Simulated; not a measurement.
# Cr_Al in AlP (F-43m), charge 0, part 2 of 2

Wanted: the geometry of Cr_Al at charge 0 in AlP (F-43m), and the states that it brings. We take a cell of 250 host atoms with 1 Al taken out and 1 Cr put in.

Plane-wave PAW DFT, PBE; relaxation and single points of a defect supercell.

So far: The structure; Relaxing the atoms, PBE.

## Step 2: Relaxing the atoms, PBE (continued)

Level of this step: plane-wave PAW DFT, PBE; relaxation of all atoms of a defect supercell.

Step by step:

| step | energy less that of the first step (eV) | largest force component (eV/Å) |
| --- | --- | --- |
| 1 | 0.0000 | 1.0046 |
| 2 | -3.2487 | 0.3290 |
| 3 | -3.4667 | 0.5668 |
| 4 | -3.5748 | 0.0445 |
| 5 | -3.5790 | 0.0175 |
| 6 | -3.5792 | 0.0053 |

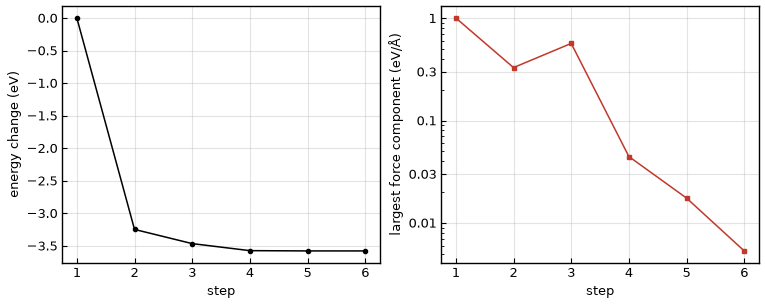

Energy and largest force along the relaxation.

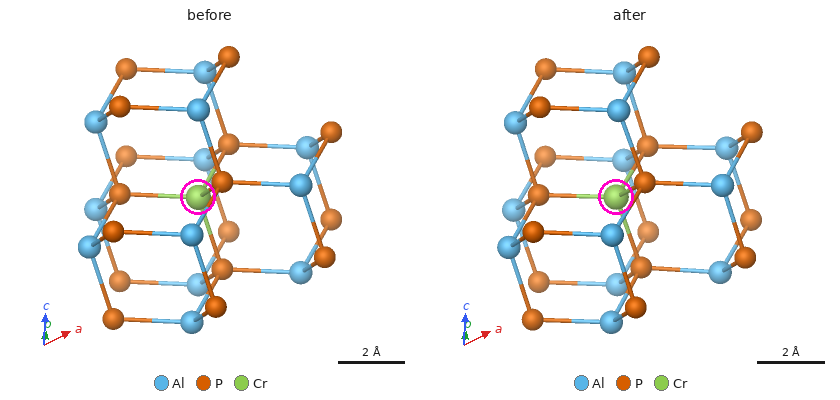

Before and after: the atoms that start within 5 Å of the centre. Cr135, which moves most, is ringed if it is among them.

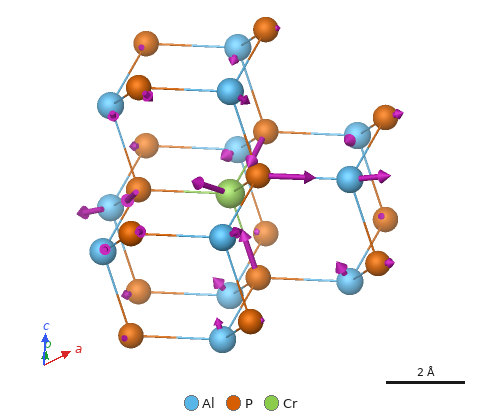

Displacements in the relaxation from the typed sites near the centre, exaggerated, the mean shift taken out; the longest in the cell stands for 0.09 Å.

The atoms that moved most (Å, from the sites as typed, ahead of the random displacement, the mean shift of all atoms taken out):

| atom | dx | dy | dz | length |
| --- | --- | --- | --- | --- |
| Cr135 | 0.002 | -0.002 | -0.089 | 0.089 |
| P126 | -0.042 | 0.046 | 0.058 | 0.085 |
| P86 | 0.044 | -0.048 | 0.053 | 0.084 |
| P136 | -0.048 | -0.041 | -0.044 | 0.077 |
| P134 | 0.045 | 0.044 | -0.044 | 0.077 |
| Al95 | 0.044 | -0.046 | 0.008 | 0.064 |
| Al175 | -0.044 | 0.046 | 0.009 | 0.064 |
| P46 | 0.029 | -0.029 | -0.007 | 0.042 |

The largest force component ends at 0.0053 eV/Å, within the tolerance of 0.01 eV/Å. The energy fell by 3.58 eV, counted from the randomly displaced start.

Neighbours of Cr135 at the end:

| atom | distance (Å) |
| --- | --- |
| P126 | 2.358 |
| P86 | 2.358 |
| P136 | 2.360 |
| P134 | 2.361 |
| Al87 | 3.815 |
| Al125 | 3.815 |
| Al85 | 3.818 |
| Al127 | 3.819 |
| Al137 | 3.876 |
| Al133 | 3.876 |

## Step 3: Single point on the relaxed structure

This run also reports how far each state near the gap is spread, and the spin density at the nuclei.

Input file q0_M3.point/input.yaml:

```yaml
crystal:
  checkpoint: "../q0_M3.relax_smeared.run"
  host: checkpoint
basis:
  ecutwfc: 420
  xc_grid: 2
hamiltonian:
  xc: pbe
kpoints:
  mp_grid: { grid: [1, 1, 1] }
magnetization:
  spin_polarized: true
  initial_magnetization: 3
  spin_locking: { lock_magnetization: hard }
scf:
  occupations: { method: fermi_dirac, width: 0.01 }
  max_iter: 100
output:
  forces: true
  eigenvalues: true
  charged_corrections:
    epsilon: 8.12
    static_epsilon: 10.38
    defect_position: [0.4, 0.6, 0.4]
  eigenstates: { localisation: true }
  populations: true
  efg: {}
  band_densities: [{ bands: [v1, v1] }, { bands: [c1, c1] }]
  write_density: true
  write_potential: true
  volumetric_format: npy
checkpoint:
  read: "../q0_M3.relax_smeared.run"
  write: "../q0_M3.point.run"
  compress: false
  write_wavefunctions: false
  write_every: 100000
```

On the command line:

```console
dft run input.yaml --threads 4 --pin off --max-ram 18841MiB --backend cpu --events-out ev --progress --plain --runs-dir out
```

Numbers of over 12 decimals in the logs are rounded to 6 here.

The log of the run:

```text
[...]
crystal.checkpoint: the structure is that of <dir>, a `relax` run, at its step 6: its result, under pbe at a charge of 0 e; 250 atoms read, 1 with a starting moment; crystal.structure_sha256 for this input is
[...]
Crystal: 250 atoms, lattice volume = 5219.736 Å³
Basis set: ecut = 420 eV, 101987 PW (Γ), exchange–correlation on 270×270×270 points (8 copies of the dense FFT grid, shifted against one another)
Bands: 757, of which v1, the nominal top of the filled ones, is band 506 counted from 1 (505 counted from 0)
Symmetry: 1 space group operations
[...]
k-points: 1
[...]
Stability of the state it starts from, as read at its close in the collinear treatment: not read negative (Ritz values of 1 − χ₀K, real part plus size of imaginary part, from 0.92 to 4.0, by its mixing steps under no symmetry); [...]
Starting moments: Σ|m| = 3 μB on 1 of 250 sites; this step starts from the density that it was given
[...]
SCF iter   1: F=—  HF=-164640.311996 eV  |F-HF|=—  |Δ(HF+E_count)|=         —  Δρ=7.34e-7 (↑7.34e-7 ↓3.50e-7)  dr2=2.47e-8  dr2_m=1.03e-8  M=3.000 μB ∫|m|=3.728 μB  β_m=0.30  ethr=7.74e-12  ⟨swp⟩=5.5  Hψ=3533  notcnv=0
[...]
SCF iter   2: F=-164640.311996 eV  HF=-164640.311996 eV  |F-HF|=4.25e-9  |Δ(HF+E_count)|=   6.75e-9  Δρ=4.63e-7 (↑4.63e-7 ↓4.02e-7)  dr2=1.45e-8  dr2_m=5.26e-9  M=3.000 μB ∫|m|=3.728 μB  ethr=2.45e-12  ⟨swp⟩=8.0  Hψ=6715  notcnv=0
SCF 1 converged in 2 iterations: F = -164640.311996 eV  dr2 = 1.45e-8
[...]
SCF converged after 2 iterations
[...]
Magnetization: 3.0000 μB (507.0000 up, 504.0000 down)
Absolute magnetization: 3.7338 μB (∫|ρ↑−ρ↓|, with the PAW one-centre terms)
[...]
Per-site moments (μB) at R_I (Å): [(5.214369384270314e-7, 0.983634), (6.2677798355649e-6, 0.983603), (4.784450108964893e-6, 0.983489), [... 247 left out ...]
Free energy (F): -164640.311996 eV
[...]
Internal energy: -164640.311994 eV  (E = F + TS)
E sigma→0 (E₀):  -164640.311995 eV
Entropy (-TS):   -0.000002 eV (-0.000 meV/atom)
Fermi energy:    5.815556 (↑ 5.815556, ↓ 5.720573) eV
[...]
--- Forces (eV/Å), atoms counted from 1 ---
  atom   1  Al    -0.00006849    -0.00040138     0.00058720
  atom   2  P     -0.00026891     0.00016718     0.00000369
  [... 83 atoms left out ...]
  atom  86  P     -0.00133365     0.00161411     0.00535616
  [... 39 atoms left out ...]
  atom 126  P      0.00015315    -0.00064967     0.00068788
  [... 6 atoms left out ...]
  atom 133  Al    -0.00115461    -0.00080988    -0.00036797
  atom 134  P      0.00381175     0.00152168    -0.00199001
  atom 135  Cr    -0.00177122    -0.00081337    -0.00019374
  atom 136  P      0.00161469    -0.00256120    -0.00017652
  [... 6 atoms left out ...]
  atom 143  Al     0.00015908     0.00019469     0.00003649
  [... 1 atom left out ...]
  atom 145  Al     0.00031382     0.00155116    -0.00040720
  [... 37 atoms left out ...]
  atom 183  Al    -0.00063214     0.00051522     0.00021197
  [... 1 atom left out ...]
  atom 185  Al     0.00034064     0.00004276     0.00030613
  [... 65 atoms left out ...]
  max |Σ_I F_I| component: 1.68e-5 eV/Å
--- PAW observables at the nuclei: V_zz in 10²¹ V/m², potentials from the cell's mean, atoms counted from 1 ---
  [... 170 lines on atoms farther from the defect left out ...]
  atom  86  P  V_zz =    -3.275559   η = 0.1660   by run symmetry: allowed
            electrostatic potential = -1493.191656 V   contact ρ = 16017.847950 e/Å³   contact ρ_s (e/Å³): all electrons -0.283845, valence -0.263472
  [... 78 lines on atoms farther from the defect left out ...]
  atom 126  P  V_zz =    -3.196395   η = 0.1665   by run symmetry: allowed
[...]
atom 133  Al V_zz =    -0.230842   η = 0.7644   by run symmetry: allowed
[...]
atom 134  P  V_zz =    -0.587902   η = 0.5232   by run symmetry: allowed
[...]
atom 135  Cr V_zz =    -6.669988   η = 0.9256   by run symmetry: allowed
[...]
atom 136  P  V_zz =    -0.593033   η = 0.5104   by run symmetry: allowed
[...]
atom 143  Al V_zz =    +0.217219   η = 0.4582   by run symmetry: allowed
[...]
atom 145  Al V_zz =    +0.231783   η = 0.4242   by run symmetry: allowed
[...]
atom 183  Al V_zz =    +0.227790   η = 0.3865   by run symmetry: allowed
[...]
atom 185  Al V_zz =    +0.216630   η = 0.4393   by run symmetry: allowed
[...]
--- Band table (eV) ---
[...]
--- Löwdin populations: 250 sites ---
  site symbol       q [e]    m [muB]
     0     Al      2.5983     0.0000
     1      P      5.3430     0.0000
  [... 83 atoms left out ...]
    85      P      5.4215    -0.0150
  [... 39 atoms left out ...]
   125      P      5.4167    -0.0199
  [... 6 atoms left out ...]
   132     Al      2.6152     0.0173
   133      P      5.3118    -0.1313
   134     Cr     13.3262     3.0121
   135      P      5.3118    -0.1311
  [... 6 atoms left out ...]
   142     Al      2.6123     0.0258
  [... 1 atom left out ...]
   144     Al      2.6127     0.0259
  [... 37 atoms left out ...]
   182     Al      2.6125     0.0261
  [... 1 atom left out ...]
   184     Al      2.6121     0.0260
  [... 65 atoms left out ...]
  spilling = 0.007327 (of n_electrons = 1011.000000)
--- Band densities, each state counted as filled ---
  window                                       electrons  max residual (eV)  cut levels
  bands: [v1, v1]                    1.000000 + 1.000000             3.8e-5           0
  bands: [c1, c1]                    1.000000 + 1.000000             2.3e-5           0
```

It took 6 min on 4 threads of Arm Neoverse V1, shared host; peak memory 10 GiB; 23 min of CPU time.

From eigenstates.tsv, first k-point; energies on the run's zero. The participation number counts the atoms that a state is spread over, of 250; bands count from 0.

| spin | band | energy (eV) | occupation | participation | largest share on | share |
| --- | --- | --- | --- | --- | --- | --- |
| down | 498 | 4.519 | 1.00 | 107.7 | P194 | 0.03 |
| down | 499 | 4.520 | 1.00 | 119.0 | P198 | 0.03 |
| down | 500 | 4.530 | 1.00 | 116.6 | P198 | 0.03 |
| down | 501 | 4.810 | 1.00 | 187.8 | P152 | 0.01 |
| down | 502 | 4.812 | 1.00 | 187.0 | P10 | 0.01 |
| down | 503 | 4.814 | 1.00 | 188.6 | P202 | 0.01 |
| down | 504 | 6.618 | 0.00 | 29.0 | Cr135 | 0.17 |
| down | 505 | 6.647 | 0.00 | 42.8 | Cr135 | 0.13 |
| down | 506 | 6.679 | 0.00 | 156.9 | Cr135 | 0.04 |
| down | 507 | 6.681 | 0.00 | 169.5 | Cr135 | 0.04 |
| down | 508 | 6.684 | 0.00 | 165.4 | Cr135 | 0.04 |
| up | 501 | 4.727 | 1.00 | 6.5 | Cr135 | 0.38 |
| up | 502 | 4.740 | 1.00 | 6.1 | Cr135 | 0.40 |
| up | 503 | 4.798 | 1.00 | 178.2 | Cr135 | 0.01 |
| up | 504 | 4.803 | 1.00 | 181.1 | P10 | 0.01 |
| up | 505 | 4.805 | 1.00 | 151.5 | Cr135 | 0.04 |
| up | 506 | 5.697 | 1.00 | 4.7 | Cr135 | 0.43 |
| up | 507 | 5.934 | 0.00 | 4.4 | Cr135 | 0.45 |
| up | 508 | 5.975 | 0.00 | 4.6 | Cr135 | 0.45 |
| up | 509 | 6.687 | 0.00 | 196.8 | Al197 | 0.01 |
| up | 510 | 6.687 | 0.00 | 203.4 | Al157 | 0.01 |
| up | 511 | 6.692 | 0.00 | 203.2 | Al197 | 0.01 |

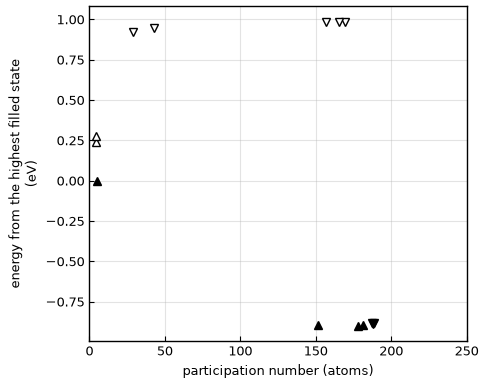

States next to the filling edge at the first k-point: energy against spread. Filled marks are occupied, open marks empty; triangles up and down are the spins.

Under PBE at the zone centre alone, the highest filled state is spin up, spread over 5 of 250 atoms, and the lowest empty one, 0.24 eV above it, is spin up, spread over 4 of 250 atoms.

Valence electrons by atom (Löwdin), nearest atoms first, with the excess over far atoms of the same element, which can also hold differences between inequivalent host sites (the log counts sites from 0):

| atom | distance from the centre (Å) | electrons | excess |
| --- | --- | --- | --- |
| Cr135 | 0.09 | 13.326 | - |
| P134 | 2.31 | 5.312 | -0.031 |
| P136 | 2.31 | 5.312 | -0.031 |
| P126 | 2.40 | 5.417 | 0.074 |
| P86 | 2.41 | 5.422 | 0.079 |
| Al183 | 3.87 | 2.612 | 0.014 |
| Al145 | 3.87 | 2.613 | 0.014 |
| Al143 | 3.87 | 2.612 | 0.014 |

The largest moments in the atoms' spheres: Cr135 2.52, P134 -0.05, P136 -0.05, P126 -0.02, P86 -0.02, Al185 0.01 μB.

Isotropic hyperfine couplings from the contact spin densities (Fermi contact term with core polarisation, no dipolar part), the largest:

| atom | isotope | distance from the centre (Å) | contact spin density (e/Å³) | A (MHz) |
| --- | --- | --- | --- | --- |
| P136 | 31P | 2.31 | -0.521 | -46.6 |
| P134 | 31P | 2.31 | -0.521 | -46.6 |
| P126 | 31P | 2.40 | -0.292 | -26.1 |
| P86 | 31P | 2.41 | -0.284 | -25.4 |
| Cr135 | 53Cr | 0.09 | -1.23 | 15.4 |
| Al183 | 27Al | 3.87 | 0.257 | 14.8 |
| Al185 | 27Al | 3.87 | 0.256 | 14.8 |
| Al145 | 27Al | 3.87 | 0.254 | 14.6 |
| Al143 | 27Al | 3.87 | 0.253 | 14.6 |
| Al175 | 27Al | 3.96 | 0.194 | 11.2 |

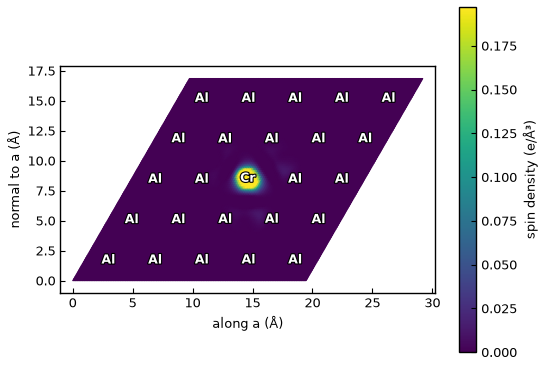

Spin density in the ac plane at fractional y = 0.600, through the centre, with atoms of Al and Cr within 0.45 Å of it.

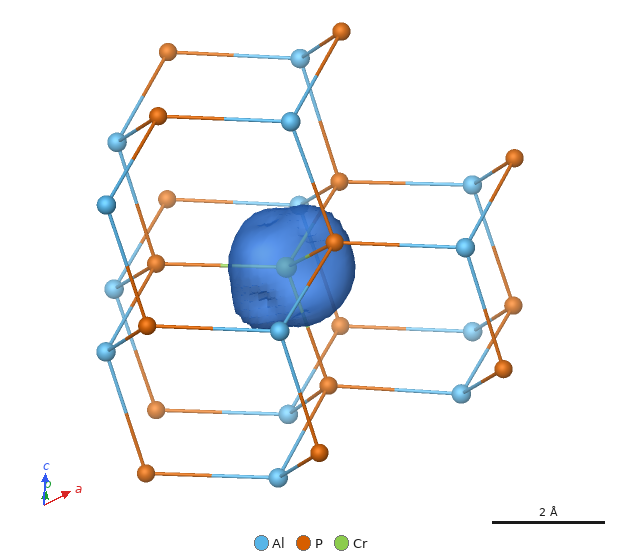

Surface of spin density = 0.071 e/Å³, which holds about 70 % of the integral of its size. Atoms within 5.5 Å of the centre are drawn.

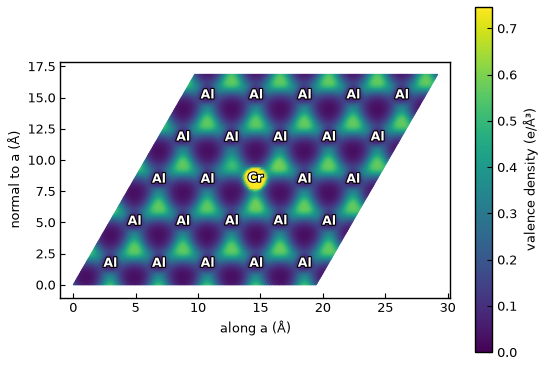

Valence density in the ac plane at fractional y = 0.600, through the centre, with atoms of Al and Cr within 0.45 Å of it. It is the smooth field of the valence electrons, not physical close to the nuclei.

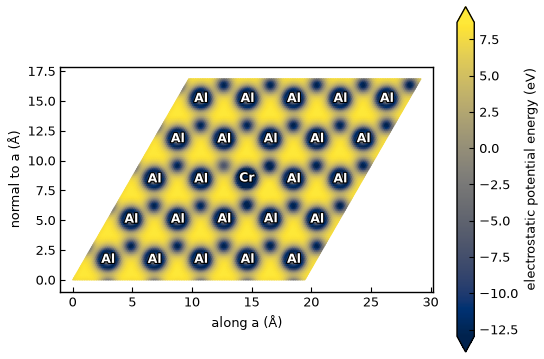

Electrostatic potential energy in the ac plane at fractional y = 0.600, through the centre, with atoms of Al and Cr within 0.45 Å of it. With pseudopotentials it is smooth inside the atoms' cores, unlike the true potential.

From the caveats of place-levels on the PBE run of this state at the zone centre alone, each cut to its opening words:

- charge 0 (3 μB): its only k-point is the zone centre, where a defect's energies can be off by tenths of an eV or more
- charge 0 (3 μB): flagged: stability check not made

## Step 4: Results

```
charge                                                                 : 0
total moment                                                           : 3.00 μB, locked in the input
energy gained in the first finished relaxation of this state as set up : 3.58 eV, from the randomly displaced start
largest displacement from the ideal sites                              : 0.09 Å
neighbours of Cr135                                                    : P 2.36, P 2.36, P 2.36, P 2.36, Al 3.81, Al 3.82, Al 3.82, Al 3.82 Å
move of Cr135 off its site                                             : 0.09 Å
highest filled state at the first k-point                              : spin up, spread over 5 of 250 atoms
lowest empty state at the first k-point                                : 0.24 eV above it, spin up, spread over 4 of 250 atoms
largest moment in an atom's sphere                                     : 2.52 μB on Cr135
largest contact hyperfine coupling                                     : -47 MHz (31P, P136)
```

In words: At charge 0 the cell relaxes by 3.58 eV from its start (a figure that depends in part on that start) in its first finished relaxation; after the last one (PBE) atoms stand up to 0.09 Å from the ideal sites; at the first k-point the highest filled state is spread over 5 of 250 atoms and the lowest empty one lies 0.24 eV above it. place-levels (PBE) holds charge 0 at 3 μB. The energy fell by 3.579 eV from the randomly displaced start; against the sites as typed, Cr135 ends farthest off, by 0.09 Å, once the mean shift is taken out. What this leaves open: PBE makes the gap too small and tends to spread out bound carriers.

[Logs are printed without paths, hosts, clocks, repeated set-up lines and the standing remarks that a program may print on its own settings, such as how far it seeks lower states.]

[Hosts, paths, dates, database ids (printed as entryN), source tags and the programs' standing remarks are cut or masked in the printed files.]

[A defect's name tells the site on which it was built; relaxed atoms can leave that site.]

[For some hosts the program warned that the k-mesh of the response run may be too coarse for force constants and the static dielectric constant; such warnings are not shown here.]
